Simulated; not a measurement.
# TlNiF₃: how its magnetic order melts

TlNiF₃ (space group Pm3̄m, No. 221), with a = 4.087 Å. Exchange couplings were computed with LDA+U (a plane-wave cutoff of 420 eV and 4 × 8 × 8 k-points for the magnetic cell of 10 atoms), with U = 6 eV on Ni d, in the antiferromagnetic state. A classical Heisenberg model with these couplings (pairs out to 5.8 Å, 768 spins in a periodic cell) was then sampled by Monte Carlo. The order parameter is 1 when all spins follow the pattern of the state that the couplings come from.

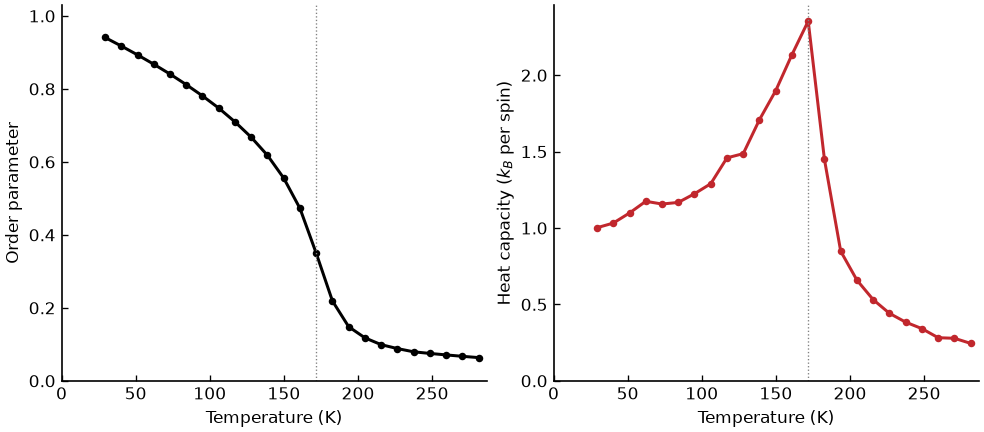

The heat capacity is highest at 172 K, and the order parameter falls through one half at 157 K. Mean-field theory with the same couplings gives 245 K, 42 % more: it leaves out fluctuations, and the small cell moves the peak down by a few per cent too. The heat capacity tends to about 1 k_B per spin at low temperature, as it must for classical spins; real, quantum spins freeze out and it goes to zero. In experiment too, the crystal is an antiferromagnet. The cell is a computed one from the Materials Project, not a measured one.

The run (SCF, exchange couplings and bands, from a saved state, LDA+U, spin-polarised, TlNiF3, 10 atoms, k-mesh 4×8×8, cutoff 420 eV) took 4.3 min on 4 threads of Arm Neoverse V1, shared host. The earlier runs whose files it reads are not counted.
